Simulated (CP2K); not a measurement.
# C6H14S (SMILES CCCCSCC): a chain of runs

We compute a geometry optimisation (PM6), then a short trajectory (PM6) of C6H14S. 

The results are computed with CP2K 2026.2.

6 further runs of the same task are left out: 5 that didn't finish, 1 set aside as unsound or not needed.

**Experimental background.**

CRC Handbook of Chemistry and Physics quotes, for the gas at 298.15 K: heat of formation -30.5 kcal/mol.

The runs below are set against these values where they give the same quantity.

### 1 Starting point

The species is C6H14S (21 atoms), meant as a singlet with charge 0. As SMILES, `CCCCSCC`. The coordinates come from a GFN2-xTB relaxation. This is one conformer, not always the lowest. The run starts from this shape.

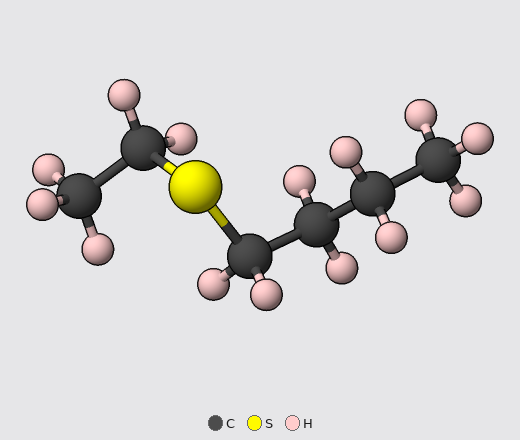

The structure, seen from a chosen angle (carbon dark grey, sulfur yellow, hydrogen pink).

### 2 A geometry optimisation at PM6 (run 1)

Contents of molecule.xyz:

```xyz
21

C     -1.839580    -0.401290     2.670600
C     -1.765930    -0.227510     1.159390
C     -0.511220    -0.870250     0.575310
C     -0.407660    -0.664230    -0.928260
S     -0.172230     1.084230    -1.398890
C      1.617920     1.286850    -1.095000
C      2.468110     0.700160    -2.205570
H     -1.849450    -1.457110     2.934480
H     -0.981610     0.063380     3.152010
H     -2.742890     0.058900     3.063280
H     -1.767100     0.835570     0.910370
H     -2.647280    -0.677130     0.696310
H      0.370810    -0.451530     1.066750
H     -0.520440    -1.945270     0.776660
H     -1.331040    -0.965310    -1.421950
H      0.420110    -1.231120    -1.353140
H      1.844850     0.833300    -0.130600
H      1.765950     2.363470    -1.022850
H      3.522360     0.874610    -1.999030
H      2.215600     1.163220    -3.156280
H      2.310730    -0.372950    -2.293600
```

Contents of run.inp:

```
&GLOBAL
   PROJECT_NAME run
   RUN_TYPE GEO_OPT
   PRINT_LEVEL LOW
&END
&FORCE_EVAL
   METHOD Quickstep
   &DFT
      CHARGE 0
      MULTIPLICITY 1
      &QS
         METHOD PM6
         EPS_DEFAULT 1.0E-10
         &SE
            &COULOMB
               CUTOFF [angstrom] 50
               RC_RANGE [angstrom] 0
            &END
            &EXCHANGE
               CUTOFF [angstrom] 50
               RC_RANGE [angstrom] 0
            &END
         &END
      &END
      &POISSON
         PERIODIC NONE
         POISSON_SOLVER ANALYTIC
      &END
      &SCF
         SCF_GUESS ATOMIC
         EPS_SCF 1.0E-06
         MAX_SCF 100
         ADDED_MOS 2
         &DIAGONALIZATION
            ALGORITHM STANDARD
         &END
         &MIXING
            METHOD DIRECT_P_MIXING
            ALPHA 0.4
         &END
      &END
      &PRINT
         &MOMENTS
            PERIODIC F
            REFERENCE COM
            MAX_MOMENT 1
         &END
         &MULLIKEN OFF
         &END
         &HIRSHFELD OFF
         &END
      &END
   &END
   &SUBSYS
      &CELL
         ABC [angstrom] 14.3 12.3 14.3
         PERIODIC NONE
      &END
      &TOPOLOGY
         COORD_FILE_NAME molecule.xyz
         COORD_FILE_FORMAT XYZ
         &CENTER_COORDINATES
         &END
      &END
   &END
&END
&MOTION
   &GEO_OPT
      OPTIMIZER BFGS
      MAX_ITER 100
      MAX_FORCE 4.5E-04
      RMS_FORCE 3.0E-04
   &END
   &PRINT
      &TRAJECTORY
         &EACH
            GEO_OPT 1
         &END
      &END
      &FORCES ON
         &EACH
            GEO_OPT 1
         &END
      &END
      &RESTART OFF
      &END
      &RESTART_HISTORY OFF
      &END
   &END
&END
```

On the command line:

```
$ OMP_NUM_THREADS=1 cp2k.psmp run.inp > run.out
```

The program printed:

```text
CP2K| version string:                                       CP2K version 2026.2
[...]
 GLOBAL| Method name                                                        CP2K
[...]
 GLOBAL| Run type                                                        GEO_OPT
[...]
                             - Atoms:                                         21
[...]
                             - Spherical basis functions:                     47
[...]
 Number of electrons:                                                         44
[...]
     1 P_Mix/Diag. 0.40E+00    0.0     0.82734645       -27.8064012527 -2.78E+01
[...]
  *** SCF run converged in    24 steps ***
[...]
 ENERGY| Total FORCE_EVAL ( QS ) energy [hartree]            -40.444334807343097
[...]
 OPT| Step number                                                              0
[...]
 OPT| Total energy [hartree]                                      -40.4443348073
[...]
 OPT| Step number                                                             50
[...]
 OPT| Total energy [hartree]                                      -40.4473687939
[...]
 OPT| Step number                                                             51
[...]
 OPT| Total energy [hartree]                                      -40.4473690323
[...]
 ***                    GEOMETRY OPTIMIZATION COMPLETED                      ***
[...]
    14 DIIS/Diag.  0.27E-06    0.0     0.00000081       -40.4473690323  3.41E-13
  *** SCF run converged in    14 steps ***
  Core-core repulsion energy [eV]:                           4319.03864309341679
  Core Hamiltonian energy [eV]:                             -1722.80376600081763
  Two-electron integral energy [eV]:                        -7393.72752363499603
  Electronic energy [eV]:                                   -5419.66752781831565
  Total energy [eV]:                                        -1100.62888472489908
  Atomic reference energy [eV]:                              1099.38322423240720
  Heat of formation [kcal/mol]:                               -28.72561564533805
[...]
 SE_DIPOLE| Moment [Debye]         -1.33602950       1.25779457      -0.82257974
 SE_DIPOLE| Derivative [a.u.]       0.00000000       0.00000000       0.00000000
 ENERGY| Total FORCE_EVAL ( QS ) energy [hartree]            -40.447369032270444
[...]
```

Wall time 2.3 s (1 thread of Arm Neoverse V1, shared host).

The path in brief:

```csv
step,energy from the first frame kept (eV),largest force (eV/Å)
1,0.0000,0.3632
4,-0.0201,0.0750
7,-0.0228,0.0188
10,-0.0234,0.0228
13,-0.0239,0.0270
16,-0.0241,0.0101
19,-0.0244,0.0203
22,-0.0246,0.0091
25,-0.0247,0.0083
28,-0.0248,0.0076
31,-0.0249,0.0075
34,-0.0252,0.0251
37,-0.0257,0.0208
40,-0.0257,0.0070
43,-0.0258,0.0058
46,-0.0258,0.0105
49,-0.0259,0.0142
52,-0.0259,0.0058
```

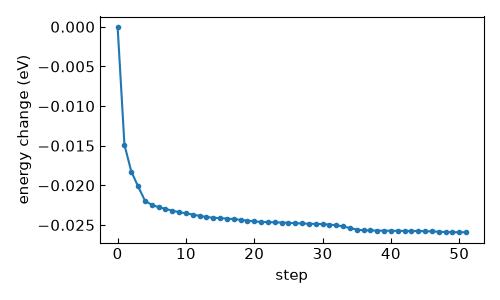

Energy along the run.

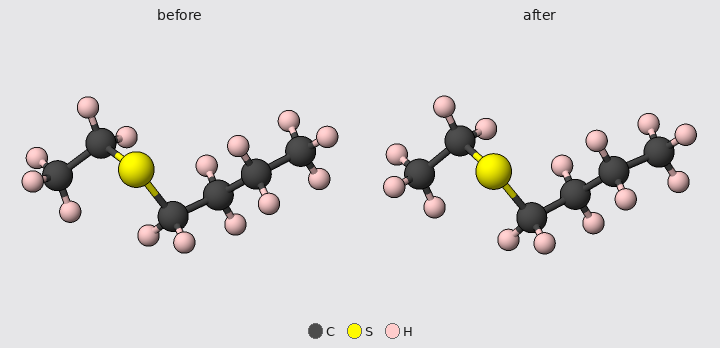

Before and after, at one scale.

After the run. Some bond lengths: C1–C2 1.527 Å, C2–C3 1.536 Å, C3–C4 1.521 Å, C4–S5 1.819 Å, S5–C6 1.822 Å, C6–C7 1.513 Å, C1–H8 1.096 Å, C1–H9 1.096 Å, C1–H10 1.096 Å, C2–H11 1.109 Å, C2–H12 1.107 Å, C3–H13 1.108 Å, C3–H14 1.111 Å, C4–H15 1.109 Å, C4–H16 1.105 Å, C6–H17 1.105 Å. Some angles: C1–C2–C3 111.6°, C2–C3–C4 112.8°, C3–C4–S5 112.2°, C4–S5–C6 104.3°, S5–C6–C7 111.1°, C1–C2–H11 109.8°, C1–C2–H12 109.8°, C3–C2–H11 109.8°, C3–C2–H12 110.0°, C2–C1–H8 111.8°.

### 3 A short trajectory at PM6 (NVE dynamics) (run 2)

Contents of molecule.xyz:

```xyz
21

C      4.959709     5.484842     9.814096
C      5.033630     5.761289     8.314123
C      6.261859     5.096225     7.675735
C      6.302328     5.262624     6.163937
S      6.572041     6.992251     5.668586
C      8.327797     7.298311     6.045271
C      9.227897     6.605654     5.045633
H      4.858433     4.414700    10.025633
H      5.855535     5.840405    10.335466
H      4.098155     5.990687    10.264907
H      5.063564     6.855739     8.134978
H      4.109323     5.402725     7.820914
H      7.185558     5.498659     8.137529
H      6.262512     4.012931     7.920068
H      5.340083     4.966546     5.698897
H      7.080824     4.619281     5.714558
H      8.554418     6.988806     7.082063
H      8.451890     8.399926     6.004346
H     10.281670     6.867160     5.211373
H      8.984529     6.887638     4.011020
H      9.153821     5.512485     5.105687
```

Contents of run.py:

```python
import numpy as np
from ase.io import read
from ase.calculators.cp2k import CP2K
from ase import units
from ase.md.verlet import VelocityVerlet
from ase.md.velocitydistribution import MaxwellBoltzmannDistribution, Stationary, ZeroRotation

atoms = read("molecule.xyz")
atoms.set_cell([14.2, 12.4, 14.3])
atoms.center()
template = """
&FORCE_EVAL
    METHOD QUICKSTEP
    &DFT
        CHARGE 0
        MULTIPLICITY 1
        &QS
            METHOD PM6
            EPS_DEFAULT 1.0E-10
            &SE
                &COULOMB
                    CUTOFF [angstrom] 50
                    RC_RANGE [angstrom] 0
                &END COULOMB
                &EXCHANGE
                    CUTOFF [angstrom] 50
                    RC_RANGE [angstrom] 0
                &END EXCHANGE
            &END SE
        &END QS
        &POISSON
            PERIODIC NONE
            POISSON_SOLVER ANALYTIC
        &END POISSON
        &SCF
            SCF_GUESS ATOMIC
            EPS_SCF 1.0E-06
            MAX_SCF 100
            ADDED_MOS 2
            &DIAGONALIZATION
                ALGORITHM STANDARD
            &END DIAGONALIZATION
            &MIXING
                METHOD DIRECT_P_MIXING
                ALPHA 0.4
            &END MIXING
        &END SCF
        &PRINT
            &MOMENTS
                PERIODIC F
                REFERENCE COM
                MAX_MOMENT 1
            &END MOMENTS
            &MULLIKEN OFF
            &END MULLIKEN
            &HIRSHFELD OFF
            &END HIRSHFELD
        &END PRINT
    &END DFT
    &SUBSYS
    &END SUBSYS
&END FORCE_EVAL
"""
calc = CP2K(command="cp2k.psmp -s", label="run", inp=template, basis_set=None, basis_set_file=None, potential_file=None, pseudo_potential=None, xc=None, cutoff=None, max_scf=None, charge=None, uks=False,
            force_eval_method=None, print_level="LOW", poisson_solver=None, stress_tensor=False)
atoms.calc = calc
MaxwellBoltzmannDistribution(atoms, temperature_K=300, rng=np.random.default_rng(6477))
Stationary(atoms)
ZeroRotation(atoms)
dyn = VelocityVerlet(atoms, timestep=0.25 * units.fs, trajectory="md.traj")
def report():
    print(f"{dyn.nsteps:4d} {atoms.get_potential_energy():16.6f} {atoms.get_kinetic_energy():10.6f} {atoms.get_temperature():8.1f}")
dyn.attach(report)
print("step   Epot/eV   Ekin/eV   T/K")
dyn.run(80)
```

On the command line:

```
$ OMP_NUM_THREADS=1 python run.py
```

The program printed, cut to the lines that bear on the results:

```text
run.py:67: DeprecationWarning: Use thermalize_momenta
  MaxwellBoltzmannDistribution(atoms, temperature_K=300, rng=np.random.default_rng(6477))
step   Epot/eV   Ekin/eV   T/K
   0     -1100.628885   0.802199    295.5
   1     -1100.623346   0.796682    293.5
   2     -1100.607029   0.780421    287.5
   3     -1100.580819   0.754300    277.9
   4     -1100.546107   0.719702    265.1
   5     -1100.504697   0.678424    249.9
   6     -1100.458692   0.632563    233.0
   7     -1100.410365   0.584381    215.3
   8     -1100.362012   0.536164    197.5
   9     -1100.315813   0.490088    180.5
  10     -1100.273704   0.448078    165.1
  11     -1100.237261   0.411706    151.7
  12     -1100.207615   0.382100    140.8
  13     -1100.185401   0.359893    132.6
  14     -1100.170735   0.345203    127.2
  15     -1100.163233   0.337648    124.4
  16     -1100.162059   0.336398    123.9
  17     -1100.166000   0.340245    125.3
  18     -1100.173562   0.347703    128.1
  19     -1100.183086   0.357120    131.6
  20     -1100.192862   0.366793    135.1
  21     -1100.201246   0.375085    138.2
  22     -1100.206770   0.380534    140.2
  23     -1100.208234   0.381945    140.7
  24     -1100.204789   0.378472    139.4
  25     -1100.195987   0.369669    136.2
  26     -1100.181818   0.355526    131.0
[... 41 lines of this table left out ...]
  68     -1100.311256   0.485223    178.8
  69     -1100.321898   0.495770    182.6
  70     -1100.330230   0.504017    185.7
  71     -1100.334889   0.508604    187.4
  72     -1100.334743   0.508406    187.3
  73     -1100.328960   0.502592    185.2
  74     -1100.317067   0.490694    180.8
  75     -1100.298985   0.472631    174.1
  76     -1100.275043   0.448734    165.3
  77     -1100.245974   0.419734    154.6
  78     -1100.212885   0.386734    142.5
  79     -1100.177205   0.351158    129.4
  80     -1100.140616   0.314683    115.9
```

run.out:

```text
CP2K| version string:                                       CP2K version 2026.2
 CP2K| Input file name                                                   run.inp

[... 117 lines left out ...]
 SE_DIPOLE| Moment [a.u.]          -0.52563618       0.49485601      -0.32362775
[... 46 lines left out ...]
 SE_DIPOLE| Derivative [a.u.]       0.00000000       0.00000000       0.00000000
[... 76 lines left out ...]
  *** SCF run converged in    13 steps ***
[... 55 lines left out ...]
  Heat of formation [kcal/mol]:                               -26.81671775589191
[... 48 lines left out ...]
 SE_DIPOLE| Moment [a.u.]          -0.51414402       0.42980918      -0.30566417
[... 47 lines left out ...]
 SE_DIPOLE| Derivative [a.u.]       0.00000000       0.00000000       0.00000000
[... 76 lines left out ...]
  *** SCF run converged in    13 steps ***
[... 6 lines left out ...]
  Total energy [eV]:                                        -1100.36201151522323

  Atomic reference energy [eV]:                              1099.38322423240720
  Heat of formation [kcal/mol]:                               -22.57137274095532

 SE_DIPOLE| Dipole type                                             non-periodic
 SE_DIPOLE| Moment [a.u.]          -0.50973746       0.39851258      -0.29531980
 SE_DIPOLE| Moment [Debye]         -1.29562326       1.01291785      -0.75062798
 SE_DIPOLE| Derivative [a.u.]       0.00000000       0.00000000       0.00000000

 ENERGY| Total FORCE_EVAL ( QS ) energy [hartree]            -40.437561621847067

 Extrapolation method: ASPC

 Number of electrons:                                                         44
 Number of occupied orbitals:                                                 22
 Number of molecular orbitals:                                                24

 Number of orbital functions:                                                 47
 Number of independent orbital functions:                                     47

 SCF WAVEFUNCT
```

Run time: 4.2 s. Hardware: 1 thread of Arm Neoverse V1, shared host.

Steps, from the record of the run:

| step | potential energy change (eV) | largest force (eV/Å) | temperature (K) |
| --- | --- | --- | --- |
| 0 | 0.0000 | 0.0058 | 296 |
| 4 | 0.0828 | 1.4313 | 265 |
| 8 | 0.2669 | 2.5368 | 198 |
| 12 | 0.4213 | 3.0854 | 141 |
| 16 | 0.4668 | 3.0099 | 124 |
| 20 | 0.4360 | 2.4062 | 135 |
| 24 | 0.4241 | 1.6714 | 139 |
| 28 | 0.4894 | 1.8120 | 115 |
| 32 | 0.5940 | 1.9784 | 77 |
| 36 | 0.6337 | 2.1723 | 63 |
| 40 | 0.5356 | 2.1294 | 99 |
| 44 | 0.3392 | 1.7019 | 171 |
| 48 | 0.1716 | 1.1267 | 232 |
| 52 | 0.1351 | 1.0851 | 246 |
| 56 | 0.2189 | 1.8161 | 215 |
| 60 | 0.3213 | 2.1312 | 178 |
| 64 | 0.3531 | 1.8653 | 166 |
| 68 | 0.3176 | 1.5655 | 179 |
| 72 | 0.2941 | 1.6529 | 187 |
| 76 | 0.3538 | 1.6153 | 165 |
| 80 | 0.4883 | 2.6590 | 116 |

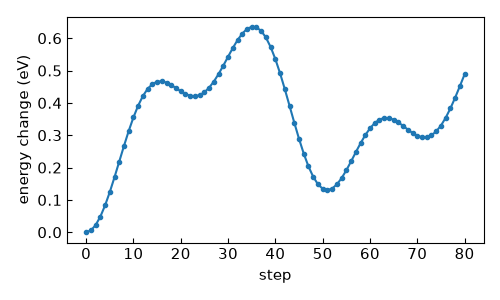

Energy along the run.

### 4 Summary of results

| quantity | value |
| --- | --- |
| run 1, PM6: total energy at the end | -40.44737 Eh |
| run 1, PM6: dipole moment | 2.01 D |
| run 1, PM6: heat of formation | -28.7 kcal/mol |
| run 2, PM6: potential energy of the last frame | -40.42943 Eh |

In words: The optimisation (run 1, PM6) took 51 steps. At PM6: The measured heat of formation at 298 K is -30.5 kcal/mol (CRC Handbook of Chemistry and Physics); the method is off by +1.8 kcal/mol. The run spans only 20 fs, so it is not equilibrated: the temperature averages 184 K over its second half, against 296 K at the start, as kinetic energy flows into the vibrations of a start near a minimum.
